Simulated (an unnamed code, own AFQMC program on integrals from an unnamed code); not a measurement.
# SiH3O (doublet): AFQMC on the coupled-cluster ladder as a free ligand, def2-TZVP

Aim: compute SiH3O (doublet) with auxiliary-field quantum Monte Carlo on the same integrals as coupled cluster, and set the energies side by side.

Method: def2-TZVP, frozen cores; program: unnamed code, Gaussian basis, and an in-house AFQMC program on its integrals; all values are calculated.

The runs, in order: PBE (unrestricted); CCSD(T) on UHF; r2SCAN (unrestricted); PBE0 (unrestricted); B3LYP (unrestricted); CCSDT(Q) on UHF; wB97M-V (unrestricted); B2PLYP (unrestricted); Phaseless AFQMC, CISD trial on UHF; Phaseless AFQMC, single-determinant trial on UHF; Free-projection AFQMC, CISD trial on UHF.

## Step 1: The geometry

The geometry is a PBE0/def2-SVP stationary point (not a proven minimum).

5 atoms, charge 0, spin multiplicity 2.

Atoms are counted from 1 here; the program's logs count them from 0.

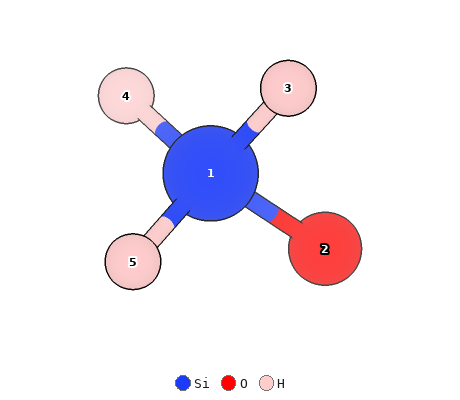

The structure; silicon blue, oxygen red, hydrogen pink; atoms are numbered from 1 in the order of the file.

## Step 2: PBE (unrestricted)

in.yaml

```yaml
crystal:
  periodic: [false, false, false]
  atoms:
    - {symbol: Si, position_ang: [0.264157, -0.542920, 1.376774]}
    - {symbol: O, position_ang: [-0.649821, -0.405647, -0.025277]}
    - {symbol: H, position_ang: [-0.719295, -1.200542, 2.298190]}
    - {symbol: H, position_ang: [1.461290, -1.416105, 1.198139]}
    - {symbol: H, position_ang: [0.674318, 0.782554, 1.926755]}
basis:
  gaussian: {orbitals: def2-TZVP}
magnetization: {spin_polarized: true, initial_magnetization: 1}
hamiltonian: {xc: {name: PBE}}
output: {orbitals: {seedname: orbitals}}
```

The run is started by

```bash
> dft run in.yaml --threads 1 --pin off --events-out ev --progress --plain --max-ram 5632MiB --backend cpu
```

Log:

```text
Functional definition: PBE
  name "PBE"
  cite "Perdew, Burke & Ernzerhof, Phys. Rev. Lett. 77, 3865 (1996) doi:10.1103/PhysRevLett.77.3865"
  parent pbe
  parameter kappa = 0.804
  parameter beta = 0.06672455060314922
  exchange = pbe_x(kappa = kappa, mu = beta*pi^2/3)
  correlation = pbe_c(beta = beta)
535 factors; their error is unknown
mean field evaluation 1: about -9961.1668 eV, gradient 3.8e1 eV
mean field evaluation 2: about -9888.0565 eV, gradient 1.2e2 eV
mean field evaluation 4: about -9966.3528 eV, gradient 6.9e0 eV
mean field evaluation 8: about -9966.6051 eV, gradient 9.7e-2 eV
mean field evaluation 16: about -9966.6051 eV, gradient 7.3e-4 eV
mean field evaluation 32: about -9966.4366 eV, gradient 5.0e0 eV
mean field -9966.60512563 eV, -366.2659827592 hartree, gradient 4.4e-6 eV, S^2 0.753372; 3 other end points of the search recorded, 0 dependent functions left out
reference -9966.60515935 eV, -366.2659839985 hartree; 13, 12 occupied and 73, 74 virtual orbitals, 535 factors
Total energy: -9966.60515935 eV, -366.2659839985 hartree
```

Run time: 2.4 s. Hardware: 1 thread of AMD EPYC 7R13 (Zen 3), shared host; peak memory 0.74 GiB.

From the report: ⟨S²⟩ of the determinant 0.753 (pure doublet: 0.75).

## Step 3: CCSD(T) on UHF

in.yaml: that of step 2 with these lines changed.

```diff
@@ -11,3 +11,2 @@
 magnetization: {spin_polarized: true, initial_magnetization: 1}
-hamiltonian: {xc: {name: PBE}}
-output: {orbitals: {seedname: orbitals}}
+correlation: {method: ccsd_t, electrons: outside_noble_gas, hamiltonian_folder: ham}
```

The run is started by

```bash
> dft run in.yaml --threads 1 --pin off --events-out ev --progress --plain --max-ram 16896MiB --backend cuda --devices 0, --max-vram 18GiB
```

Log, shortened:

```text
Functional definition: HF
  name "HF"
  cite "Fock, Z. Phys. 61, 126 (1930) doi:10.1007/BF01340294"
  parent pbe
[...]
568 factors; integrals over basis functions are off by at most 8.7e-4 eV
[...]
mean field -9947.53283813 eV, -365.5650891214 hartree, gradient 2.1e-6 eV, S^2 0.757766; 7 other end points of the search recorded, 0 dependent functions left out
determinant -9947.53283813 eV, -365.5650891214 hartree, with singles and doubles -9956.86634041 eV, -365.9080890036 hartree
determinant -9947.42276897 eV, -365.5610441544 hartree, with singles and doubles -9956.73273066 eV, -365.9031789358 hartree
determinant -9945.39959971 eV, -365.4866940554 hartree, with singles and doubles -9954.79251584 eV, -365.8318773566 hartree
determinant -9947.53283813 eV, -365.5650891214 hartree, with singles and doubles -9956.81868898 eV, -365.9063378457 hartree
determinant -9947.42276897 eV, -365.5610441544 hartree, with singles and doubles -9956.68334940 eV, -365.9013642079 hartree
6 core orbitals not correlated: weight in the atoms' cores, before any rotation towards them, 1.000 or more for the frozen orbitals, at most 0.000 for the correlated occupied ones
reference -9947.53283813 eV, -365.5650891214 hartree; 7, 6 occupied and 73, 74 virtual orbitals, 568 factors
second order -8.29620062 eV of doubles, -0.00000000 eV of singles
cycle   1  -9.28584985 eV  change    9.9e-7 eV  update   3.5e-6
perturbative correction -0.26469617 eV, -0.0097274048 hartree
Total energy: -9957.08338415 eV, -365.9160652141 hartree
```

Run time: 4.5 s. Hardware: 1 × NVIDIA H100 80GB HBM3 with 1 thread of AMD EPYC 7R13 (Zen 3), shared host; peak host memory 0.84 GiB.

From the report: ⟨S²⟩ of the determinant 0.758 (pure doublet: 0.75); correlation -9.5505 eV; T1 0.020; largest double amplitude 0.02.

This run also writes the integrals to the folder ham.

## Step 4: r2SCAN (unrestricted)

in.yaml: that of step 3 with these lines changed.

```diff
@@ -11,2 +11,2 @@
 magnetization: {spin_polarized: true, initial_magnetization: 1}
-correlation: {method: ccsd_t, electrons: outside_noble_gas, hamiltonian_folder: ham}
+hamiltonian: {xc: {name: r2SCAN}}
```

The run is started by

```bash
> dft run in.yaml --threads 1 --pin off --events-out ev --progress --plain --max-ram 5632MiB --backend cpu
```

Log:

```text
Functional definition: r2SCAN
  name "r2SCAN"
  cite "Furness, Kaplan, Ning, Perdew & Sun, J. Phys. Chem. Lett. 11, 8208 (2020) doi:10.1021/acs.jpclett.0c02405"
  cite "Furness, Kaplan, Ning, Perdew & Sun, J. Phys. Chem. Lett. 11, 9248 (2020) doi:10.1021/acs.jpclett.0c03077"
  parent r2scan
  parameter k0 = 0.174
  parameter k1 = 0.065
  parameter a1 = 4.9479
  exchange = r2scan_x(k0 = k0, k1 = k1, a1 = a1)
  correlation = r2scan_c
535 factors; their error is unknown
mean field evaluation 1: about -9965.9247 eV, gradient 3.6e1 eV
mean field evaluation 2: about -9914.8018 eV, gradient 1.1e2 eV
mean field evaluation 4: about -9971.2422 eV, gradient 4.3e0 eV
mean field evaluation 8: about -9971.3271 eV, gradient 1.1e-1 eV
mean field evaluation 16: about -9971.3272 eV, gradient 7.5e-4 eV
mean field evaluation 32: about -9971.3272 eV, gradient 9.7e-6 eV
mean field -9971.32715330 eV, -366.4395140754 hartree, gradient 9.7e-6 eV, S^2 0.756002; 3 other end points of the search recorded, 0 dependent functions left out
reference -9971.32716465 eV, -366.4395144925 hartree; 13, 12 occupied and 73, 74 virtual orbitals, 535 factors
Total energy: -9971.32716465 eV, -366.4395144925 hartree
```

Run time: 7.5 s. Hardware: 1 thread of AMD EPYC 7R13 (Zen 3), shared host; peak memory 0.74 GiB.

From the report: ⟨S²⟩ of the determinant 0.756 (pure doublet: 0.75).

## Step 5: PBE0 (unrestricted)

in.yaml: that of step 4 with these lines changed.

```diff
@@ -11,2 +11,3 @@
 magnetization: {spin_polarized: true, initial_magnetization: 1}
-hamiltonian: {xc: {name: r2SCAN}}
+hamiltonian: {xc: {name: PBE0}}
+output: {orbitals: {seedname: orbitals}}
```

The command is unchanged.

Log:

```text
Functional definition: PBE0
  name "PBE0"
  cite "Adamo & Barone, J. Chem. Phys. 110, 6158 (1999) doi:10.1063/1.478522"
  cite "Perdew, Burke & Ernzerhof, Phys. Rev. Lett. 77, 3865 (1996) doi:10.1103/PhysRevLett.77.3865"
  parent pbe
  parameter a = 0.25
  parameter kappa = 0.804
  parameter beta = 0.06672455060314922
  exchange = (1 - a)*pbe_x(kappa = kappa, mu = beta*pi^2/3) + a*exact_x
  correlation = pbe_c(beta = beta)
551 factors; their error is unknown
mean field evaluation 1: about -9961.8865 eV, gradient 3.5e1 eV
mean field evaluation 2: about -9935.3905 eV, gradient 8.4e1 eV
mean field evaluation 4: about -9967.3345 eV, gradient 2.8e0 eV
mean field evaluation 8: about -9967.3883 eV, gradient 5.2e-2 eV
mean field evaluation 16: about -9967.4263 eV, gradient 2.7e-4 eV
mean field evaluation 32: about -9967.4263 eV, gradient 1.7e-5 eV
mean field -9967.42625946 eV, -366.2961588710 hartree, gradient 8.4e-6 eV, S^2 0.754679; 2 other end points of the search recorded, 0 dependent functions left out
reference -9967.42628486 eV, -366.2961598046 hartree; 13, 12 occupied and 73, 74 virtual orbitals, 551 factors
Total energy: -9967.42628486 eV, -366.2961598046 hartree
```

Wall time 3.7 s (1 thread of AMD EPYC 7R13 (Zen 3), shared host); peak memory 0.74 GiB.

From the report: ⟨S²⟩ of the determinant 0.755 (pure doublet: 0.75).

## Step 6: B3LYP (unrestricted)

in.yaml: that of step 5 with these lines changed.

```diff
@@ -11,3 +11,2 @@
 magnetization: {spin_polarized: true, initial_magnetization: 1}
-hamiltonian: {xc: {name: PBE0}}
-output: {orbitals: {seedname: orbitals}}
+hamiltonian: {xc: {name: B3LYP}}
```

Launched as before.

Log, shortened:

```text
Functional definition: B3LYP
  name "B3LYP"
  cite "Stephens, Devlin, Chabalowski & Frisch, J. Phys. Chem. 98, 11623 (1994) doi:10.1021/j100096a001"
  cite "Becke, Phys. Rev. A 38, 3098 (1988) doi:10.1103/PhysRevA.38.3098"
  cite "Lee, Yang & Parr, Phys. Rev. B 37, 785 (1988) doi:10.1103/PhysRevB.37.785"
  cite "Vosko, Wilk & Nusair, Can. J. Phys. 58, 1200 (1980) doi:10.1139/p80-159"
[...]
544 factors; their error is unknown
[...]
mean field -9973.82129163 eV, -366.5311719683 hartree, gradient 8.3e-6 eV, S^2 0.754358; 2 other end points of the search recorded, 0 dependent functions left out
reference -9973.82150355 eV, -366.5311797564 hartree; 13, 12 occupied and 73, 74 virtual orbitals, 544 factors
Total energy: -9973.82150355 eV, -366.5311797564 hartree
```

Wall time 3.8 s (1 thread of AMD EPYC 7R13 (Zen 3), shared host); peak memory 0.74 GiB.

From the report: ⟨S²⟩ of the determinant 0.754 (pure doublet: 0.75).

## Step 7: CCSDT(Q) on UHF

in.yaml: that of step 6 with these lines changed.

```diff
@@ -11,2 +11,2 @@
 magnetization: {spin_polarized: true, initial_magnetization: 1}
-hamiltonian: {xc: {name: B3LYP}}
+correlation: {method: ccsdt_q, electrons: outside_noble_gas}
```

The run is started by

```bash
> dft run in.yaml --threads 1 --pin off --events-out ev --progress --plain --max-ram 16896MiB --backend cuda --devices 0, --max-vram 18GiB
```

Log, shortened:

```text
Functional definition: HF
  name "HF"
  cite "Fock, Z. Phys. 61, 126 (1930) doi:10.1007/BF01340294"
  parent pbe
[...]
1158 factors; integrals over basis functions are off by at most 2.1e-7 eV
[...]
mean field -9947.53286455 eV, -365.5650900921 hartree, gradient 1.9e-6 eV, S^2 0.757766; 7 other end points of the search recorded, 0 dependent functions left out
determinant -9947.53286455 eV, -365.5650900921 hartree, with singles and doubles -9956.86639154 eV, -365.9080908825 hartree
determinant -9947.42279532 eV, -365.5610451228 hartree, with singles and doubles -9956.73278194 eV, -365.9031808204 hartree
determinant -9945.39962706 eV, -365.4866950603 hartree, with singles and doubles -9954.79256891 eV, -365.8318793066 hartree
determinant -9947.53286455 eV, -365.5650900921 hartree, with singles and doubles -9956.81869839 eV, -365.9063381917 hartree
determinant -9947.42279532 eV, -365.5610451228 hartree, with singles and doubles -9956.68335941 eV, -365.9013645759 hartree
6 core orbitals not correlated: weight in the atoms' cores, before any rotation towards them, 1.000 or more for the frozen orbitals, at most 0.000 for the correlated occupied ones
reference -9947.53286455 eV, -365.5650900921 hartree; 7, 6 occupied and 73, 74 virtual orbitals, 1158 factors
second order -8.29624476 eV of doubles, -0.00000000 eV of singles
cycle   1  -8.93854504 eV  change   -6.4e-1 eV  update   8.0e-2
[...]
cycle  22  -9.58241366 eV  change   -3.3e-7 eV  update   7.1e-7
perturbative correction -0.01201594 eV, -0.0004415775 hartree
Total energy: -9957.12729415 eV, -365.9176788766 hartree
```

Run time: 25 s. Hardware: 1 × NVIDIA H100 80GB HBM3 with 1 thread of AMD EPYC 7R13 (Zen 3), shared host; peak host memory 1.1 GiB.

From the report: ⟨S²⟩ of the determinant 0.758 (pure doublet: 0.75); correlation -9.5944 eV; T1 0.022; largest double amplitude 0.03.

[end of part 1 of 2]
